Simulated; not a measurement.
## The substitutional impurity Ta_Si in SiC (P6_3mc) at charge 0

Aim: the structure, spin and electronic states of Ta_Si in SiC (P6_3mc) with charge 0. The model is a cell of 108 host atoms with 1 Si taken out and 1 Ta put in.

Calculated with an electronic-structure code; plane-wave PAW DFT, r2SCAN; relaxation and single points of a defect supercell.

### 1. The starting structure

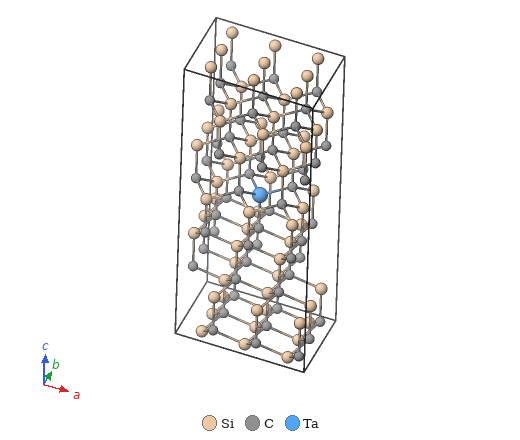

The starting structure, seen slightly off an axis (silicon light orange, carbon grey, tantalum blue). Some periodic images of atoms are drawn too.

The cell holds 108 atoms: 53 Si, 54 C and 1 Ta. Its edges and angles: a = 9.236 Å, b = 9.236 Å, c = 15.108 Å, α = 90.0°, β = 90.0°, γ = 120.0°. It derives from SiC (space group P6_3mc). Nearest the centre at fractional (0.667, 0.667, 0.500): Ta101 at 0.00 Å, C71 at 1.89 Å, C107 at 1.89 Å, C59 at 1.89 Å, C104 at 1.89 Å, Si77 at 3.08 Å, Si53 at 3.08 Å, Si5 at 3.08 Å.

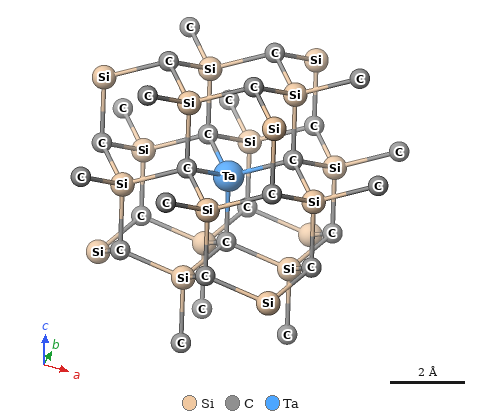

The atoms within 5 Å of the centre.

The host's dielectric constants go in as inputs: (7.09, 7.09, 7.35) for the electrons alone, (10.43, 10.43, 10.95) with the ions, computed on the host (DFPT, PBEsol, on the r2SCAN cell), and a cell off the functional's own equilibrium shifts the ionic part.

The cell's shortest repeat is 9.2 Å.

Spin is on, and the cell's moment is fixed at 1 μB.

### 2. Relaxation, r2SCAN

Each atom starts 0.05 Å or so off its site in a random direction: a symmetric start keeps its symmetry, and would miss off-centre moves and Jahn–Teller distortions. Forces are taken at one point at (¼, ¼, ¼). The electron count is odd, so at least one spin is unpaired; this run locks the moment at 1 μB.

File q0_M1.relax/input.yaml:

```yaml
crystal:
  lattice:
    - [9.23599493, 0.0, 0.0]
    - [-4.61799746, 7.99860624, 0.0]
    - [0.0, 0.0, 15.1078644]
  atoms:
    - { symbol: Si, position: [0.11111111, 0.22222222, 0.8329854] }
    - { symbol: Si, position: [0.22222222, 0.11111111, 0.3329854] }
[... 2 atom lines left out ...]
    - { symbol: Si, position: [0.0, 0.0, 0.49972248] }
[... 2 atom lines left out ...]
    - { symbol: C, position: [0.0, 0.0, 0.37436694] }
[... 2 atom lines left out ...]
    - { symbol: C, position: [0.22222222, 0.11111111, 0.54152848] }
[... 2 atom lines left out ...]
    - { symbol: Si, position: [0.22222222, 0.44444444, 0.3329854] }
    - { symbol: Si, position: [0.22222222, 0.44444444, 0.66650102] }
[... 7 atom lines left out ...]
    - { symbol: C, position: [0.22222222, 0.44444444, 0.54152848] }
[... 5 atom lines left out ...]
    - { symbol: Si, position: [0.0, 0.66666667, 0.49972248] }
[... 2 atom lines left out ...]
    - { symbol: C, position: [0.0, 0.66666667, 0.37436694] }
    - { symbol: C, position: [0.11111111, 0.88888889, 0.70799668] }
[... 1 atom line left out ...]
    - { symbol: C, position: [0.22222222, 0.77777778, 0.54152848] }
[... 5 atom lines left out ...]
    - { symbol: Si, position: [0.33333333, 0.0, 0.49972248] }
[... 3 atom lines left out ...]
    - { symbol: C, position: [0.44444444, 0.22222222, 0.70799668] }
[... 1 atom line left out ...]
    - { symbol: C, position: [0.55555556, 0.11111111, 0.54152848] }
[... 2 atom lines left out ...]
    - { symbol: Si, position: [0.55555556, 0.44444444, 0.3329854] }
    - { symbol: Si, position: [0.55555556, 0.44444444, 0.66650102] }
[... 1 atom line left out ...]
    - { symbol: Si, position: [0.33333333, 0.33333333, 0.49972248] }
[... 2 atom lines left out ...]
    - { symbol: C, position: [0.33333333, 0.33333333, 0.37436694] }
    - { symbol: C, position: [0.44444444, 0.55555556, 0.70799668] }
    - { symbol: C, position: [0.55555556, 0.44444444, 0.20799668] }
    - { symbol: C, position: [0.55555556, 0.44444444, 0.54152848] }
[... 2 atom lines left out ...]
    - { symbol: Si, position: [0.55555556, 0.77777778, 0.3329854] }
    - { symbol: Si, position: [0.55555556, 0.77777778, 0.66650102] }
[... 1 atom line left out ...]
    - { symbol: Si, position: [0.33333333, 0.66666667, 0.49972248] }
[... 2 atom lines left out ...]
    - { symbol: C, position: [0.33333333, 0.66666667, 0.37436694] }
    - { symbol: C, position: [0.44444444, 0.88888889, 0.70799668] }
    - { symbol: C, position: [0.55555556, 0.77777778, 0.20799668] }
    - { symbol: C, position: [0.55555556, 0.77777778, 0.54152848] }
[... 2 atom lines left out ...]
    - { symbol: Si, position: [0.88888889, 0.11111111, 0.3329854] }
    - { symbol: Si, position: [0.88888889, 0.11111111, 0.66650102] }
[... 1 atom line left out ...]
    - { symbol: Si, position: [0.66666667, 0.0, 0.49972248] }
[... 2 atom lines left out ...]
    - { symbol: C, position: [0.66666667, 0.0, 0.37436694] }
[... 2 atom lines left out ...]
    - { symbol: C, position: [0.88888889, 0.11111111, 0.54152848] }
[... 2 atom lines left out ...]
    - { symbol: Si, position: [0.88888889, 0.44444444, 0.3329854] }
    - { symbol: Si, position: [0.88888889, 0.44444444, 0.66650102] }
[... 1 atom line left out ...]
    - { symbol: Si, position: [0.66666667, 0.33333333, 0.49972248] }
[... 2 atom lines left out ...]
    - { symbol: C, position: [0.66666667, 0.33333333, 0.37436694] }
    - { symbol: C, position: [0.77777778, 0.55555556, 0.70799668] }
[... 1 atom line left out ...]
    - { symbol: C, position: [0.88888889, 0.44444444, 0.54152848] }
[... 2 atom lines left out ...]
    - { symbol: Si, position: [0.88888889, 0.77777778, 0.3329854] }
    - { symbol: Si, position: [0.88888889, 0.77777778, 0.66650102] }
[... 1 atom line left out ...]
    - { symbol: Ta, position: [0.66666667, 0.66666667, 0.49972248] }
[... 2 atom lines left out ...]
    - { symbol: C, position: [0.66666667, 0.66666667, 0.37436694] }
    - { symbol: C, position: [0.77777778, 0.88888889, 0.70799668] }
    - { symbol: C, position: [0.88888889, 0.77777778, 0.20799668] }
    - { symbol: C, position: [0.88888889, 0.77777778, 0.54152848] }
    - { symbol: C, position: [0.77777778, 0.88888889, 0.04152848] }
  host:
    repeats: [3, 3, 1]
    atoms:
      - { symbol: Si, position: [0.33333333, 0.66666667, 0.8329854] }
      - { symbol: Si, position: [0.66666667, 0.33333333, 0.3329854] }
      # ... 10 more atoms of the perfect host
basis:
  ecutwfc: 500
  xc_grid: 2
hamiltonian:
  xc: r2scan
  pseudopotentials: { kind: paw, paw: { folder: soft_1 } }
kpoints:
  mp_grid: { grid: [1, 1, 1], shift: [0.25, 0.25, 0.25] }
magnetization:
  spin_polarized: true
  initial_magnetization: 1
  spin_locking: { lock_magnetization: hard }
scf:
  occupations: { method: fixed }
  max_iter: 80
output:
  forces: true
  charged_corrections:
    epsilon: [7.09, 7.09, 7.35]
    static_epsilon: [10.43, 10.43, 10.95]
    defect_position: [0.666667, 0.666667, 0.499722]
relax:
  f_tol: 0.02
  max_steps: 80
  random_displacement: { amplitude: 0.05, seed: 2106 }
checkpoint:
  write: "../q0_M1.relax.run"
  compress: false
  write_wavefunctions: true
  write_every: 100000
```

Launch:

```bash
dft run input.yaml --threads 4 --pin off --max-ram 15073MiB --backend cpu --events-out ev --progress --plain --runs-dir out
```

Numbers of over 12 decimals in the logs are rounded to 6 here.

The program printed:

```text
[... repeated set-up lines and file paths are left out, and long positions are rounded to six places ...]
Warning: This run holds its total moment fixed (magnetization.spin_locking.lock_magnetization: hard) and mixes its density by anderson or broyden (scf.mixing.algorithm, typed or taken by auto). [...]
Engine: dft, aarch64-unknown-linux-gnu
Pseudopotentials: kind: paw
Pseudopotential: Si, paw, valence charge 4, recommended cutoff 500 eV (meta_gga), soft_1/Si.paw
Pseudopotential: C, paw, valence charge 4, recommended cutoff 500 eV (meta_gga), soft_1/C.paw
Pseudopotential: Ta, paw, valence charge 13, recommended cutoff 500 eV (meta_gga), soft_1/Ta.paw
Functional definition: r2SCAN
  parameter k0 = 0.174
  parameter k1 = 0.065
  parameter a1 = 4.9479
  exchange = r2scan_x(k0 = k0, k1 = k1, a1 = a1)
  correlation = r2scan_c
Crystal: 108 atoms, lattice volume = 1116.095 Å³
Basis set: ecut = 500 eV, 28399 PW (Γ), exchange–correlation on 144×144×240 points (8 copies of the dense FFT grid, shifted against one another)
Bands: 329, of which v1, the nominal top of the filled ones, is band 221 counted from 1 (220 counted from 0)
Symmetry: 1 space group operations
k-points: 1
Non-local potential: Si, projectors of the file, l = 0: 2, l = 1: 2, l = 2: 1
Non-local potential: C, projectors of the file, l = 0: 2, l = 1: 2, l = 2: 1
Non-local potential: Ta, projectors of the file, l = 0: 3, l = 1: 2, l = 2: 2, l = 3: 1
PAW form: soft (Blöchl's): semilocal exchange-correlation on the pseudo side does not see the compensation charge
PAW frozen core: Si, regenerated for the run's functional (the file was generated under x = pbe(κ = 0.804, μ = 0.219515), c = pbe(β = 0.066725))
PAW frozen core: C, regenerated for the run's functional (the file was generated under x = pbe(κ = 0.804, μ = 0.219515), c = pbe(β = 0.066725))
PAW frozen core: Ta, regenerated for the run's functional (the file was generated under x = pbe(κ = 0.804, μ = 0.219515), c = pbe(β = 0.066725))
PAW one-centre angular grid: Si, 302 points (default); XC on 160 Gauss nodes
PAW one-centre angular grid: C, 302 points (default); XC on 219 of its mesh's 2255 points in the sphere
PAW one-centre angular grid: Ta, 590 points (default); XC on 160 Gauss nodes
Initial density: superposition of atomic densities (chi_scale 0.1, normalization cell, long waves kept (reshape's long-wave potential 0.50 eV rms))
Starting moments: Σ|m| = 1 μB on 108 of 108 sites
Initial wavefunctions: pseudopotential atomic-orbital guess
Functional: x = r2scan, c = r2scan; τ floored in thin density (d = 2e-4 eV/Å³)
SCF iter   1: F=—  HF=-57510.693319 eV  |F-HF|=—  |Δ(HF+E_count)|=         —  Δρ=7.25e-2 (↑7.25e-2 ↓7.24e-2)  dr2=3.03e2  dr2_τ=7.64e0  dr2_m=1.68e-1  M=1.000 μB ∫|m|=1.016 μB  β_m=1.20  ethr=3.10e-3  ⟨swp⟩=5.0  Hψ=2234  notcnv=0  defer=210
preconditioner: auto → Resta (q_TF=auto, 2.337 Å⁻¹)  ε∞=3.9  [insulator: Δε(μ)=0.136 eV  Ē_g=13.591 eV  n_scr=244 (ndim 8)  ℏωp=23.1 eV  f_vac=0.000  ε∞_Penn≈3.9]
spin=Collinear: Resta preconditioning applied to the charge; magnetization (m = ρ↑ − ρ↓) channel mixes plain (no charge-response kernel on spin).
SCF iter   2: F=—  HF=-57451.417386 eV  |F-HF|=—  |Δ(HF+E_count)|=    5.93e1  Δρ=4.25e-2 (↑4.23e-2 ↓4.25e-2)  dr2=1.01e2  dr2_τ=3.92e-1  dr2_m=4.33e-3  M=1.000 μB ∫|m|=1.116 μB  β_m=1.20  ethr=3.10e-3  ⟨swp⟩=3.0  Hψ=1129  notcnv=0  defer=210  κ⁻¹=1.0e0(r=1)
SCF iter   3: F=—  HF=-57432.280651 eV  |F-HF|=—  |Δ(HF+E_count)|=    1.91e1  Δρ=1.68e-2 (↑1.68e-2 ↓1.58e-2)  dr2=8.49e0  dr2_τ=7.17e-2  dr2_m=1.26e-1  M=1.000 μB ∫|m|=1.188 μB  β_m=1.20  ethr=3.10e-3  ⟨swp⟩=4.0  Hψ=1590  notcnv=0  defer=211  κ⁻¹=6.9e-2(r=2)
SCF iter   4: F=—  HF=-57433.126321 eV  |F-HF|=—  |Δ(HF+E_count)|=   8.46e-1  Δρ=1.14e-2 (↑1.12e-2 ↓1.14e-2)  dr2=3.46e0  dr2_τ=2.09e-2  dr2_m=3.95e-3  M=1.000 μB ∫|m|=1.154 μB  β_m=1.20  ethr=1.92e-3  ⟨swp⟩=3.0  Hψ=1010  notcnv=0  defer=210  κ⁻¹=8.4e-3(r=3)
SCF iter   5: F=—  HF=-57433.600258 eV  |F-HF|=—  |Δ(HF+E_count)|=   4.74e-1  Δρ=4.70e-3 (↑4.70e-3 ↓4.64e-3)  dr2=6.22e-1  dr2_τ=4.11e-3  dr2_m=3.93e-3  M=1.000 μB ∫|m|=1.179 μB  β_m=1.20  ethr=7.85e-4  ⟨swp⟩=3.5  Hψ=584  notcnv=0  defer=210  κ⁻¹=1.9e-3(r=4)
SCF iter   6: F=—  HF=-57433.715068 eV  |F-HF|=—  |Δ(HF+E_count)|=   1.15e-1  Δρ=1.57e-3 (↑1.57e-3 ↓1.46e-3)  dr2=1.02e-1  dr2_τ=4.97e-4  dr2_m=1.85e-3  M=1.000 μB ∫|m|=1.160 μB  β_m=1.20  ethr=1.41e-4  ⟨swp⟩=3.5  Hψ=900  notcnv=0  defer=213  κ⁻¹=6.1e-4(r=5)
SCF iter   7: F=—  HF=-57433.724779 eV  |F-HF|=—  |Δ(HF+E_count)|=   9.71e-3  Δρ=5.62e-4 (↑5.47e-4 ↓5.62e-4)  dr2=1.02e-2  dr2_τ=1.02e-4  dr2_m=1.63e-4  M=1.000 μB ∫|m|=1.147 μB  β_m=1.20  ethr=2.30e-5  ⟨swp⟩=4.0  Hψ=905  notcnv=0  defer=213  κ⁻¹=7.6e-5(r=6)
SCF iter   8: F=—  HF=-57433.726696 eV  |F-HF|=—  |Δ(HF+E_count)|=   1.92e-3  Δρ=3.74e-4 (↑3.70e-4 ↓3.74e-4)  dr2=3.60e-3  dr2_τ=2.84e-5  dr2_m=1.50e-5  M=1.000 μB ∫|m|=1.149 μB  β_m=1.20  ethr=2.31e-6  ⟨swp⟩=2.5  Hψ=896  notcnv=0  defer=213  κ⁻¹=1.3e-5(r=7)
SCF iter   9: F=—  HF=-57433.727390 eV  |F-HF|=—  |Δ(HF+E_count)|=   6.95e-4  Δρ=1.81e-4 (↑1.81e-4 ↓1.77e-4)  dr2=8.37e-4  dr2_τ=6.62e-6  dr2_m=8.44e-6  M=1.000 μB ∫|m|=1.150 μB  β_m=1.20  ethr=8.16e-7  ⟨swp⟩=2.0  Hψ=1097  notcnv=0  defer=213  κ⁻¹=1.8e-6(r=8)
[...]
relax step   6: F+E_penalty+E_count = -57438.52449910 eV  Δ(F+E_penalty+E_count) = -2.135e-3 eV  max|allowed force component| = 1.657e-1 eV/Å  Δτ_max = 0.0377 Å  (11 SCF iters, dr2 threshold 1.25e-6 eV, accepted)
relax step   7: F+E_penalty+E_count = -57438.52068580 eV  Δ(F+E_penalty+E_count) = +3.813e-3 eV  max|allowed force component| = 2.526e-1 eV/Å  Δτ_max = 0.0295 Å  (9 SCF iters, dr2 threshold 4.99e-6 eV, rejected (line search))
relax step   8: F+E_penalty+E_count = -57438.52923955 eV  Δ(F+E_penalty+E_count) = -4.740e-3 eV  max|allowed force component| = 3.019e-2 eV/Å  Δτ_max = 0.0144 Å  (11 SCF iters, accepted)
[...]
relax step   9: F+E_penalty+E_count = -57438.52939556 eV  Δ(F+E_penalty+E_count) = -1.560e-4 eV  max|allowed force component| = 1.536e-2 eV/Å  Δτ_max = 0.0034 Å  (9 SCF iters, accepted)
NSCF: frozen V_eff on 1 k-points
the band table was solved once a step of the walk had ended and its energy, with any forces and stress, was formed, with the checks that follow a solve (3451 applications of the Hamiltonian). They found nothing against the state; [...]
iter 1 solved again at ethr=1.00e-12 eV; its pass at ethr=3.10e-3 eV (dr2=2.34e-9 eV) is discarded
SCF iter   1: F=—  HF=-57438.529396 eV  |F-HF|=—  |Δ(HF+E_count)|=         —  Δρ=4.00e-7 (↑4.00e-7 ↓2.62e-7)  dr2=2.31e-9  dr2_τ=8.37e-11  dr2_m=3.85e-10  M=1.000 μB ∫|m|=1.157 μB  β_m=1.20  ethr=1.00e-12  ⟨swp⟩=2.0  Hψ=2087  notcnv=0
SCF iter   2: F=-57438.529396 eV  HF=-57438.529396 eV  |F-HF|=1.31e-10  |Δ(HF+E_count)|=   1.55e-9  Δρ=3.62e-7 (↑3.62e-7 ↓2.09e-7)  dr2=2.19e-9  dr2_τ=3.07e-11  dr2_m=1.30e-10  M=1.000 μB ∫|m|=1.157 μB  ethr=1.00e-12  ⟨swp⟩=3.0  Hψ=1108  notcnv=0
SCF 10 converged in 2 iterations: F = -57438.529396 eV  dr2 = 2.19e-9
NSCF: frozen V_eff on 1 k-points
the band table was solved once a step of the walk had ended and its energy, with any forces and stress, was formed, with the checks that follow a solve (2112 applications of the Hamiltonian). They found nothing against the state; [...]
SCF converged after 2 iterations
Stability not checked: this state was not tested for a lower state beside it, because the mixer in use, unlike msr1, does not test its closes by its own steps (another_mixer; see scf.mixing.algorithm and scf.lower_state_search)
Magnetization: 1.0000 μB (221.0000 up, 220.0000 down)
Absolute magnetization: 1.1607 μB (∫|ρ↑−ρ↓|, with the PAW one-centre terms)
Spin contamination: 0.0046 ħ² per cell (⟨S²⟩ above its minimum at these occupations)
Per-site moments (μB) at R_I (Å): [(9.503229075821176e-5, 0.776098), (0.000594974, 0.775399), (0.00140614, 0.776203), [... 105 left out ...]
Free energy (F): -57438.529396 eV
Harris-Foulkes:  -57438.529396 eV  (|F-HF|=1.31e-10)
Internal energy: -57438.529396 eV  (E = F + TS)
E sigma→0 (E₀):  -57438.529396 eV
Fermi energy:    11.897594 (↑ 11.897594, ↓ 9.270681) eV
--- Per-component energies (eV) ---
  E_band       = 1199.223251
  E_kinetic    = 7578.919248
  E_local      = -6298.133516  (includes V_loc(G=0)·N_el)
  E_nonlocal   = 2351.055161
  E_hartree    = 2223.137798
  E_xc         = -5735.294366
  E_vxc        = -6577.216317  (∫ρ·V_xc dr)
  E_paw        = -41290.231278  (= ΣΔE_a)
  E_vpaw       = -608.796613  (= ΣTr[D̂ρ^β])
  E_aug_tail   = 0.000847  (compensation charges beyond the density's cutoff)
  E_vtau       = 307.118997  (kinetic-family band-sum trace: ∫τ·v_τ [+ j·A + Jᵃ·Aᵃ] dr)
  E_ewald      = -16261.838008
  E_core_change = -6.145282  (= ΣΔE_core)
  E_smearing   = -0.000000  (= −TS)
  E_closure    = -0.000000  (closes the sum)
  Σ components = -57438.529396   (vs F -57438.529396, Δ=0.00e0)
--- Forces (eV/Å), atoms counted from 1 ---
  atom   1  Si     0.00003970    -0.00121394    -0.00003734
  atom   2  Si     0.00011380     0.00027051    -0.00091828
  [... 2 atoms left out ...]
  atom   5  Si     0.00018946    -0.00110755     0.00066354
  [... 47 atoms left out ...]
  atom  53  Si    -0.00555181    -0.00160409    -0.00467178
  [... 5 atoms left out ...]
  atom  59  C      0.00825334     0.00973673    -0.00302626
  [... 5 atoms left out ...]
  atom  65  Si    -0.00435414    -0.00212998    -0.00267273
  [... 5 atoms left out ...]
  atom  71  C      0.00262673     0.00438966    -0.00180405
  [... 5 atoms left out ...]
  atom  77  Si    -0.00010155     0.00073276     0.00308694
  [... 11 atoms left out ...]
  atom  89  Si     0.00121562     0.00255861    -0.00174015
  [... 11 atoms left out ...]
  atom 101  Ta    -0.01106789    -0.01540401    -0.00318678
  [... 2 atoms left out ...]
  atom 104  C      0.00025728     0.00125892     0.00780063
  [... 2 atoms left out ...]
  atom 107  C      0.01170564    -0.00271345     0.00749214
  [... 1 atom left out ...]
  max |Σ_I F_I| component: 7.34e-2 eV/Å
--- Band table (eV) ---
  k-point 0 ↑: bands = ["-58.7998", "-24.9897", "-24.9625", "-24.9012", [... 321 left out ...] "18.2721", "18.2989", "18.3370", "18.3578"]
  k-point 0 ↓: bands = ["-58.5374", "-24.8650", "-24.4463", "-24.3616", [... 321 left out ...] "18.2840", "18.3075", "18.3459", "18.3709"]
--- Relaxed structure (9 steps of the walk, 8 accepted, 0 SCFs on fresh bases) ---
  F+E_penalty+E_count = -57438.52939556 eV   max|allowed force component| = 1.536e-2 eV/Å
  atoms:
    - { symbol: Si, position: [0.111549, 0.221430, 0.833121] }
    - { symbol: Si, position: [0.221267, 0.111172, 0.332930] }
    [... 2 atoms left out ...]
    - { symbol: Si, position: [0.002087, 0.001395, 0.500588] }
    [... 47 atoms left out ...]
    - { symbol: Si, position: [0.331545, 0.330831, 0.500637] }
    [... 5 atoms left out ...]
    - { symbol: C, position: [0.550021, 0.429519, 0.546284] }
    [... 5 atoms left out ...]
    - { symbol: Si, position: [0.330252, 0.667190, 0.500187] }
    [... 5 atoms left out ...]
    - { symbol: C, position: [0.547604, 0.785846, 0.544484] }
    [... 5 atoms left out ...]
    - { symbol: Si, position: [0.665703, 0.002897, 0.500117] }
    [... 11 atoms left out ...]
    - { symbol: Si, position: [0.666166, 0.330854, 0.499913] }
    [... 11 atoms left out ...]
    - { symbol: Ta, position: [0.666416, 0.666733, 0.495674] }
    [... 2 atoms left out ...]
    - { symbol: C, position: [0.663847, 0.668069, 0.361440] }
    [... 2 atoms left out ...]
    - { symbol: C, position: [0.903482, 0.782996, 0.546394] }
    [... 1 atom left out ...]
```

It took 14 min on 4 threads of Arm Neoverse V1, shared host; peak memory 5.4 GiB.

Step by step:

| step | energy less that of the first step (eV) | largest force component (eV/Å) |
| --- | --- | --- |
| 1 | 0.0000 | 5.7905 |
| 2 | -3.7530 | 1.2239 |
| 3 | -4.5855 | 1.6752 |
| 4 | -4.7766 | 0.3311 |
| 5 | -4.7945 | 0.1412 |
| 6 | -4.7966 | 0.1657 |
| 7 | -4.7928 | 0.2526 |
| 8 | -4.8014 | 0.0302 |
| 9 | -4.8015 | 0.0154 |

Relaxation step 7 was tried and not accepted.

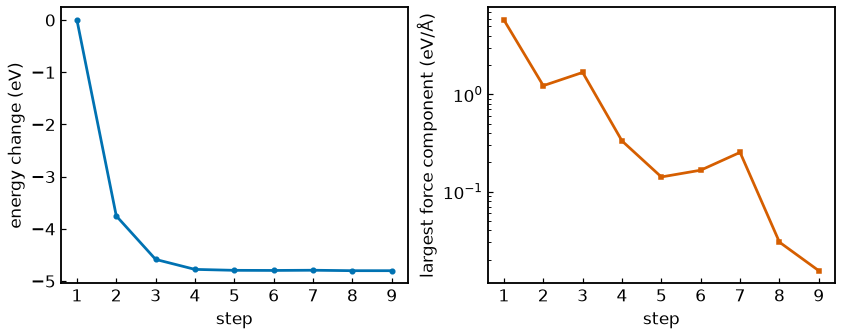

Energy and largest force along the relaxation.

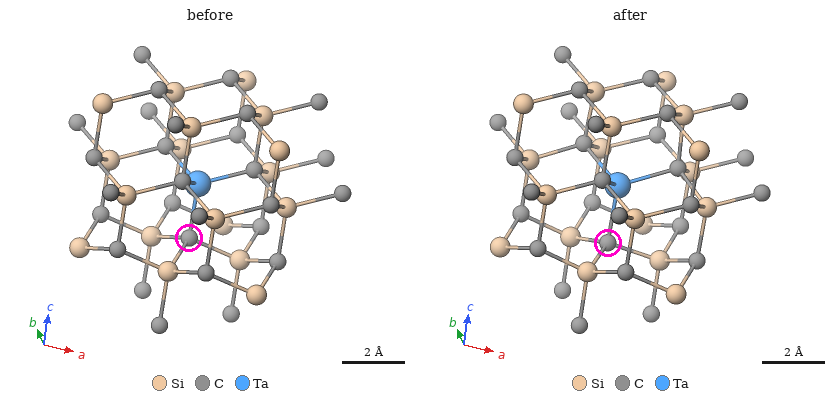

Before and after: the atoms that start within 5 Å of the centre. C104, which moves most, is ringed if it is among them.

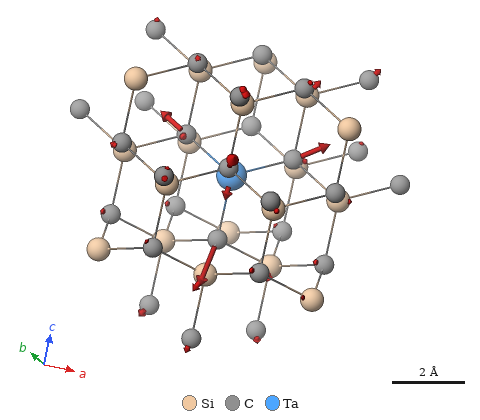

Displacements in the relaxation from the typed sites near the centre, exaggerated, the mean shift taken out; the longest in the cell stands for 0.20 Å.

The atoms that moved most (Å, from the sites as typed, ahead of the random displacement, the mean shift of all atoms taken out):

| atom | dx | dy | dz | length |
| --- | --- | --- | --- | --- |
| C104 | -0.032 | 0.014 | -0.196 | 0.200 |
| C107 | 0.111 | 0.044 | 0.072 | 0.140 |
| C59 | 0.018 | -0.117 | 0.071 | 0.138 |
| C71 | -0.111 | 0.067 | 0.043 | 0.136 |
| Si62 | -0.041 | 0.021 | -0.056 | 0.073 |
| Ta101 | -0.002 | 0.003 | -0.062 | 0.062 |
| Si50 | -0.020 | -0.013 | -0.043 | 0.049 |
| Si99 | 0.022 | 0.006 | 0.041 | 0.047 |

The largest force component ends at 0.0154 eV/Å, within the tolerance of 0.02 eV/Å. The energy fell by 4.80 eV, counted from the randomly displaced start.

Neighbours of Ta101 at the end:

| atom | distance (Å) |
| --- | --- |
| C104 | 2.028 |
| C71 | 2.041 |
| C107 | 2.045 |
| C59 | 2.046 |
| Si98 | 3.072 |
| Si50 | 3.077 |
| Si5 | 3.096 |
| Si53 | 3.099 |
| Si29 | 3.100 |
| Si89 | 3.102 |
| Si62 | 3.103 |
| Si65 | 3.108 |
| Si77 | 3.109 |

(Part 1 of 2 ends here.)

[Logs are printed without paths, hosts, clocks, repeated set-up lines and the standing remarks that a program may print on its own settings, such as how far it seeks lower states.]

[Hosts, paths, dates, database ids (printed as entryN), source tags and the programs' standing remarks are cut or masked in the printed files.]

[A defect's name tells the site on which it was built; relaxed atoms can leave that site.]

[For some hosts the program warned that the k-mesh of the response run may be too coarse for force constants and the static dielectric constant; such warnings are not shown here.]
